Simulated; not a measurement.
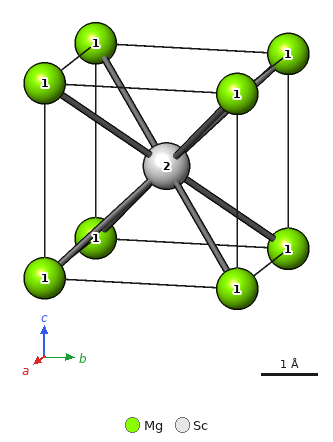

The structure as given in the input (ball-and-stick view of the cell of the calculation, seen slightly off an axis; atoms are numbered from 1 in the order of the input). Near neighbours in the crystal (not all of them lie inside the picture): Mg has 8 Sc at 3.12 Å; Sc has 8 Mg at 3.12 Å.

Run report: MgSc, elastic-constant calculation (part 1 of 2)

System: MgSc (Pm-3m, 2 atoms in the cell).
Method: DFT, r2SCAN, all-electron LAPW, spin-polarised.

The structure derives from a Materials Project entry. Figures and captions count atoms from 1; the log counts them from 0 in places.

## Output
```
LAPW: plane waves up to 6.560 Å⁻¹, error target 1.0e-3 eV per atom; small_component_spin mean_spin; Mg in spheres of 1.372 Å, 10 of its electrons in bands, Dirac shells []; Sc in spheres of 1.652 Å, 11 of its electrons in bands, Dirac shells [] (how accurate: hamiltonian.pseudopotentials.lapw.basis_error, Limitations)
Engine: dft, x86_64-unknown-linux-gnu
Pseudopotentials: kind: all_electron
Pseudopotential: Mg, LAPW, valence charge 10, lapw/all_electron/scalar/gaussian/Mg, Koelling and Harmon's equation, gaussian nucleus
Pseudopotential: Sc, LAPW, valence charge 11, lapw/all_electron/scalar/gaussian/Sc, Koelling and Harmon's equation, gaussian nucleus
Functional definition: r2SCAN
  parameter k0 = 0.174
  parameter k1 = 0.065
  parameter a1 = 4.9479
  exchange = r2scan_x(k0 = k0, k1 = k1, a1 = a1)
  correlation = r2scan_c
Crystal: 2 atoms, lattice volume = 46.636 Å³
Basis set: ecut = 163.95956502660783 eV, 251 PW (Γ), exchange–correlation at level 3
Bands: 17, of which v1, the nominal top of the filled ones, is band 11 counted from 1 (10 counted from 0)
Symmetry: 48 space group operations
Space group: Pm-3m (ITA 221), of the structure as read, at distance tolerance 3.6e-5 Å
Magnetic group: BNS 221.92 (UNI 1594), of the structure as read, at distance tolerance 3.6e-5 Å
k-points: 84 of 1728
Non-local potential: Mg, projectors of the file, none
Non-local potential: Sc, projectors of the file, none
Initial density: superposition of atomic densities (chi_scale 0.1, normalization cell)
Starting moments: Σ|m| = 4 μB on 2 of 2 sites
Initial wavefunctions: plane waves of lowest kinetic energy (no species holds an atomic orbital)
Functional: x = r2scan, c = r2scan; τ floored in thin density (d = 2e-4 eV/Å³)
SCF 1 converged in 19 iterations: F = -26255.053695 eV  dr2 = 5.00e-12
Bands: 15, of which v1, the nominal top of the filled ones, is band 11 counted from 1 (10 counted from 0)
Initial density: read from a saved state, or passed on in memory by an earlier SCF of this step, an earlier step, the calling program or the single point that the run made first
Stability of the state it starts from, as read at its close in the collinear treatment: not read, because the mixer in use, unlike msr1, does not test its closes by its own steps (another_mixer); its run was given moments
iter 1 solved again at ethr=9.83e-9 eV; its pass at ethr=1.00e-1 eV (dr2=2.07e-6 eV) is discarded
SCF iter   1: F=—  HF=-26255.053695 eV  |F-HF|=—  |Δ(HF+E_count)|=         —  Δρ=4.44e-8 (↑4.44e-8 ↓4.44e-8)  dr2=5.15e-12  dr2_τ=3.75e-13  dr2_m=0.00e0  M=0.000 μB ∫|m|=0.000 μB  β_m=0.30  ethr=9.83e-9  ⟨swp⟩=6.8  Hψ=12940  notcnv=0
the basis was enlarged: its passes take 3.4 MiB over the memory plan, 2 of 2 planned eigensolver slots
preconditioner: auto → none  [metal: Δε(μ)=0.019 eV  Ē_g=3.943 eV  σ=0.100 eV  W_gap=0.05  n_scr=6 (ndim 8)  ℏωp=12.2 eV  f_vac=0.000  D(μ)=2.11/eV (n_scr^D=18)]
SCF iter   2: F=—  HF=-26255.053695 eV  |F-HF|=—  |Δ(HF+E_count)|=   2.59e-9  Δρ=1.97e-8 (↑1.97e-8 ↓1.97e-8)  dr2=7.06e-13  dr2_τ=4.53e-13  dr2_m=0.00e0  M=0.000 μB ∫|m|=0.000 μB  β_m=0.30  ethr=1.00e-12 (applied; sched 1.00e-12)  ⟨swp⟩=4.0  Hψ=5101  notcnv=0  κ⁻¹=1.0e0(r=1)
SCF iter   3: F=—  HF=-26255.053695 eV  |F-HF|=—  |Δ(HF+E_count)|=  2.18e-11  Δρ=1.39e-8 (↑1.39e-8 ↓1.39e-8)  dr2=3.37e-13  dr2_τ=1.76e-13  dr2_m=0.00e0  M=0.000 μB ∫|m|=0.000 μB  β_m=0.30  ethr=1.00e-12  ⟨swp⟩=2.0  Hψ=3637  notcnv=0  κ⁻¹=3.7e-2(r=2)
SCF iter   4: F=—  HF=-26255.053695 eV  |F-HF|=—  |Δ(HF+E_count)|=  5.09e-11  Δρ=3.90e-9 (↑3.90e-9 ↓3.90e-9)  dr2=2.72e-14  dr2_τ=1.26e-15  dr2_m=0.00e0  M=0.000 μB ∫|m|=0.000 μB  β_m=0.30  ethr=1.00e-12  ⟨swp⟩=2.0  Hψ=3637  notcnv=0  κ⁻¹=2.5e-3(r=3)
SCF iter   5: F=-26255.053695 eV  HF=-26255.053695 eV  |F-HF|=7.28e-12  |Δ(HF+E_count)|=  1.09e-11  Δρ=8.76e-10 (↑8.76e-10 ↓8.76e-10)  dr2=1.88e-15  dr2_τ=4.39e-15  dr2_m=0.00e0  M=0.000 μB ∫|m|=0.000 μB  ethr=1.00e-12  ⟨swp⟩=2.0  Hψ=3637  notcnv=0
SCF 2 converged in 5 iterations: F = -26255.053695 eV  dr2 = 1.88e-15
Initial density: handed on by an earlier stage of this run
Initial wavefunctions: those handed on with the density
iter 1 solved again at ethr=1.00e-12 eV; its pass at ethr=1.00e-1 eV (dr2=1.90e-15 eV) is discarded
SCF iter   1: F=—  HF=-26255.053695 eV  |F-HF|=—  |Δ(HF+E_count)|=         —  Δρ=8.81e-10 (↑8.81e-10 ↓8.81e-10)  dr2=1.92e-15  dr2_τ=4.28e-15  dr2_m=0.00e0  M=0.000 μB ∫|m|=0.000 μB  β_m=0.30  ethr=1.00e-12  ⟨swp⟩=3.9  Hψ=6006  notcnv=0
SCF iter   2: F=-26255.053695 eV  HF=-26255.053695 eV  |F-HF|=1.82e-11  |Δ(HF+E_count)|=  3.64e-12  Δρ=6.09e-10 (↑6.09e-10 ↓6.09e-10)  dr2=7.11e-16  dr2_τ=1.08e-15  dr2_m=0.00e0  M=0.000 μB ∫|m|=0.000 μB  ethr=1.00e-12  ⟨swp⟩=2.0  Hψ=3637  notcnv=0
SCF 3 converged in 2 iterations: F = -26255.053695 eV  dr2 = 7.11e-16
Crystal: 2 atoms, lattice volume = 46.263 Å³
Basis set: ecut = 164.83988747525555 eV, 251 PW (Γ), exchange–correlation at level 3
Symmetry: 16 space group operations
k-points: 196 of 1728
Initial wavefunctions: plane waves of lowest kinetic energy (no species holds an atomic orbital; no wavefunctions were taken with the density)
iter 1 solved again at ethr=2.14e-7 eV; its pass at ethr=1.00e-1 eV (dr2=4.49e-5 eV) is discarded
SCF iter   1: F=—  HF=-26255.053120 eV  |F-HF|=—  |Δ(HF+E_count)|=         —  Δρ=9.64e-5 (↑9.64e-5 ↓9.64e-5)  dr2=3.93e-5  dr2_τ=2.07e-6  dr2_m=0.00e0  M=0.000 μB ∫|m|=0.000 μB  β_m=0.30  ethr=2.14e-7  ⟨swp⟩=5.3  Hψ=27450  notcnv=0
preconditioner: auto → none  [metal: Δε(μ)=0.010 eV  Ē_g=3.970 eV  σ=0.100 eV  W_gap=0.02  n_scr=6 (ndim 8)  ℏωp=12.2 eV  f_vac=0.000  D(μ)=2.11/eV (n_scr^D=18)]
SCF iter   2: F=—  HF=-26255.053107 eV  |F-HF|=—  |Δ(HF+E_count)|=   1.32e-5  Δρ=5.21e-5 (↑5.21e-5 ↓5.21e-5)  dr2=1.03e-5  dr2_τ=3.22e-7  dr2_m=0.00e0  M=0.000 μB ∫|m|=0.000 μB  β_m=0.30  ethr=1.87e-7  ⟨swp⟩=2.0  Hψ=8488  notcnv=0  κ⁻¹=1.0e0(r=1)
SCF iter   3: F=—  HF=-26255.053105 eV  |F-HF|=—  |Δ(HF+E_count)|=   1.59e-6  Δρ=2.22e-5 (↑2.22e-5 ↓2.22e-5)  dr2=1.22e-6  dr2_τ=4.65e-8  dr2_m=0.00e0  M=0.000 μB ∫|m|=0.000 μB  β_m=0.30  ethr=4.88e-8  ⟨swp⟩=2.1  Hψ=8519  notcnv=0  κ⁻¹=7.7e-2(r=2)
iter 4 solved again at ethr=4.41e-10 eV; its pass at ethr=5.80e-9 eV (dr2=9.27e-8 eV) is discarded
SCF iter   4: F=—  HF=-26255.053106 eV  |F-HF|=—  |Δ(HF+E_count)|=   6.60e-7  Δρ=8.38e-6 (↑8.38e-6 ↓8.38e-6)  dr2=9.27e-8  dr2_τ=2.74e-9  dr2_m=0.00e0  M=0.000 μB ∫|m|=0.000 μB  β_m=0.30  ethr=4.41e-10  ⟨swp⟩=2.0  Hψ=14729  notcnv=0  κ⁻¹=1.8e-3(r=3)
SCF iter   5: F=—  HF=-26255.053107 eV  |F-HF|=—  |Δ(HF+E_count)|=   3.87e-7  Δρ=1.56e-6 (↑1.56e-6 ↓1.56e-6)  dr2=3.57e-9  dr2_τ=1.18e-10  dr2_m=0.00e0  M=0.000 μB ∫|m|=0.000 μB  β_m=0.30  ethr=4.41e-10  ⟨swp⟩=3.0  Hψ=9101  notcnv=0  κ⁻¹=1.5e-5(r=4)
SCF iter   6: F=—  HF=-26255.053107 eV  |F-HF|=—  |Δ(HF+E_count)|=   2.24e-8  Δρ=1.97e-7 (↑1.97e-7 ↓1.97e-7)  dr2=7.31e-11  dr2_τ=1.09e-12  dr2_m=0.00e0  M=0.000 μB ∫|m|=0.000 μB  β_m=0.30  ethr=1.70e-11  ⟨swp⟩=3.0  Hψ=9096  notcnv=0  κ⁻¹=1.5e-7(r=5)
SCF iter   7: F=—  HF=-26255.053107 eV  |F-HF|=—  |Δ(HF+E_count)|=  4.73e-11  Δρ=1.04e-7 (↑1.04e-7 ↓1.04e-7)  dr2=1.82e-11  dr2_τ=4.25e-13  dr2_m=0.00e0  M=0.000 μB ∫|m|=0.000 μB  β_m=0.30  ethr=1.00e-12  ⟨swp⟩=2.0  Hψ=8489  notcnv=0  κ⁻¹=1.1e-7(r=6)
SCF iter   8: F=—  HF=-26255.053107 eV  |F-HF|=—  |Δ(HF+E_count)|=  2.44e-10  Δρ=2.22e-8 (↑2.22e-8 ↓2.22e-8)  dr2=6.42e-13  dr2_τ=5.21e-13  dr2_m=0.00e0  M=0.000 μB ∫|m|=0.000 μB  β_m=0.30  ethr=1.00e-12  ⟨swp⟩=2.0  Hψ=8488  notcnv=0  κ⁻¹=1.9e-8(r=7)
SCF iter   9: F=—  HF=-26255.053107 eV  |F-HF|=—  |Δ(HF+E_count)|=  6.55e-11  Δρ=6.33e-9 (↑6.33e-9 ↓6.33e-9)  dr2=6.96e-14  dr2_τ=1.30e-14  dr2_m=0.00e0  M=0.000 μB ∫|m|=0.000 μB  β_m=0.30  ethr=1.00e-12  ⟨swp⟩=2.0  Hψ=8488  notcnv=0  κ⁻¹=4.3e-10(r=8)
SCF iter  10: F=-26255.053107 eV  HF=-26255.053107 eV  |F-HF|=3.64e-12  |Δ(HF+E_count)|=  4.37e-11  Δρ=1.69e-9 (↑1.69e-9 ↓1.69e-9)  dr2=5.65e-15  dr2_τ=8.88e-16  dr2_m=0.00e0  M=0.000 μB ∫|m|=0.000 μB  ethr=1.00e-12  ⟨swp⟩=2.0  Hψ=8488  notcnv=0
SCF 4 converged in 10 iterations: F = -26255.053107 eV  dr2 = 5.65e-15
Crystal: 2 atoms, lattice volume = 47.010 Å³
Basis set: ecut = 163.09090253285407 eV, 251 PW (Γ), exchange–correlation at level 3
iter 1 solved again at ethr=1.89e-7 eV; its pass at ethr=1.00e-1 eV (dr2=3.97e-5 eV) is discarded
SCF iter   1: F=—  HF=-26255.053013 eV  |F-HF|=—  |Δ(HF+E_count)|=         —  Δρ=9.36e-5 (↑9.36e-5 ↓9.36e-5)  dr2=3.85e-5  dr2_τ=1.90e-6  dr2_m=0.00e0  M=0.000 μB ∫|m|=0.000 μB  β_m=0.30  ethr=1.89e-7  ⟨swp⟩=5.4  Hψ=27544  notcnv=0
preconditioner: auto → none  [metal: Δε(μ)=0.004 eV  Ē_g=3.926 eV  σ=0.100 eV  W_gap=0.01  n_scr=6 (ndim 8)  ℏωp=12.1 eV  f_vac=0.000  D(μ)=2.12/eV (n_scr^D=18)]
SCF iter   2: F=—  HF=-26255.053000 eV  |F-HF|=—  |Δ(HF+E_count)|=   1.23e-5  Δρ=5.12e-5 (↑5.12e-5 ↓5.12e-5)  dr2=1.04e-5  dr2_τ=3.11e-7  dr2_m=0.00e0  M=0.000 μB ∫|m|=0.000 μB  β_m=0.30  ethr=1.83e-7  ⟨swp⟩=2.0  Hψ=8494  notcnv=0  κ⁻¹=1.0e0(r=1)
iter 3 solved again at ethr=4.84e-9 eV; its pass at ethr=4.96e-8 eV (dr2=1.02e-6 eV) is discarded
SCF iter   3: F=—  HF=-26255.052999 eV  |F-HF|=—  |Δ(HF+E_count)|=   1.69e-6  Δρ=2.04e-5 (↑2.04e-5 ↓2.04e-5)  dr2=1.02e-6  dr2_τ=3.75e-8  dr2_m=0.00e0  M=0.000 μB ∫|m|=0.000 μB  β_m=0.30  ethr=4.84e-9  ⟨swp⟩=2.0  Hψ=14496  notcnv=0  κ⁻¹=8.2e-2(r=2)
SCF iter   4: F=—  HF=-26255.052999 eV  |F-HF|=—  |Δ(HF+E_count)|=   6.43e-7  Δρ=8.12e-6 (↑8.12e-6 ↓8.12e-6)  dr2=8.73e-8  dr2_τ=2.56e-9  dr2_m=0.00e0  M=0.000 μB ∫|m|=0.000 μB  β_m=0.30  ethr=4.83e-9  ⟨swp⟩=2.9  Hψ=8784  notcnv=0  κ⁻¹=2.1e-3(r=3)
SCF iter   5: F=—  HF=-26255.053000 eV  |F-HF|=—  |Δ(HF+E_count)|=   4.27e-7  Δρ=1.57e-6 (↑1.57e-6 ↓1.57e-6)  dr2=3.86e-9  dr2_τ=1.20e-10  dr2_m=0.00e0  M=0.000 μB ∫|m|=0.000 μB  β_m=0.30  ethr=4.16e-10  ⟨swp⟩=3.0  Hψ=9092  notcnv=0  κ⁻¹=1.8e-5(r=4)
SCF iter   6: F=—  HF=-26255.053000 eV  |F-HF|=—  |Δ(HF+E_count)|=   3.66e-8  Δρ=2.00e-7 (↑2.00e-7 ↓2.00e-7)  dr2=1.17e-10  dr2_τ=3.79e-12  dr2_m=0.00e0  M=0.000 μB ∫|m|=0.000 μB  β_m=0.30  ethr=1.84e-11  ⟨swp⟩=3.0  Hψ=9087  notcnv=0  κ⁻¹=6.1e-7(r=5)
SCF iter   7: F=—  HF=-26255.053000 eV  |F-HF|=—  |Δ(HF+E_count)|=  5.02e-10  Δρ=1.23e-7 (↑1.23e-7 ↓1.23e-7)  dr2=2.42e-11  dr2_τ=3.52e-13  dr2_m=0.00e0  M=0.000 μB ∫|m|=0.000 μB  β_m=0.30  ethr=1.00e-12  ⟨swp⟩=2.2  Hψ=8525  notcnv=0  κ⁻¹=4.2e-7(r=6)
SCF iter   8: F=—  HF=-26255.053000 eV  |F-HF|=—  |Δ(HF+E_count)|=  3.64e-10  Δρ=2.23e-8 (↑2.23e-8 ↓2.23e-8)  dr2=1.40e-12  dr2_τ=3.09e-13  dr2_m=0.00e0  M=0.000 μB ∫|m|=0.000 μB  β_m=0.30  ethr=1.00e-12  ⟨swp⟩=2.0  Hψ=8492  notcnv=0  κ⁻¹=5.6e-9(r=7)
SCF iter   9: F=—  HF=-26255.053000 eV  |F-HF|=—  |Δ(HF+E_count)|=  7.28e-12  Δρ=6.94e-9 (↑6.94e-9 ↓6.94e-9)  dr2=6.65e-14  dr2_τ=1.44e-14  dr2_m=0.00e0  M=0.000 μB ∫|m|=0.000 μB  β_m=0.30  ethr=1.00e-12  ⟨swp⟩=2.0  Hψ=8492  notcnv=0  κ⁻¹=7.2e-10(r=8)
SCF iter  10: F=-26255.053000 eV  HF=-26255.053000 eV  |F-HF|=3.27e-11  |Δ(HF+E_count)|=  7.28e-12  Δρ=2.39e-9 (↑2.39e-9 ↓2.39e-9)  dr2=1.89e-14  dr2_τ=2.52e-15  dr2_m=0.00e0  M=0.000 μB ∫|m|=0.000 μB  ethr=1.00e-12  ⟨swp⟩=2.0  Hψ=8492  notcnv=0
SCF 5 converged in 10 iterations: F = -26255.053000 eV  dr2 = 1.89e-14
Basis set: ecut = 163.9613139519538 eV, 251 PW (Γ), exchange–correlation at level 3
Symmetry: 8 space group operations
k-points: 301 of 1728
iter 1 solved again at ethr=1.97e-8 eV; its pass at ethr=1.00e-1 eV (dr2=4.13e-6 eV) is discarded
```

Run time: the run behind this (2 atoms in its input) took 2.4 min on one thread of Intel Xeon 6975P-C (Granite Rapids), with a peak memory of 0.93 GiB. The command was `dft run input.yaml --threads 1 --pin off --max-ram 2560MiB --backend cpu --events-out ev --progress --plain --runs-dir out`. The host was shared with other jobs. The program was a development build.
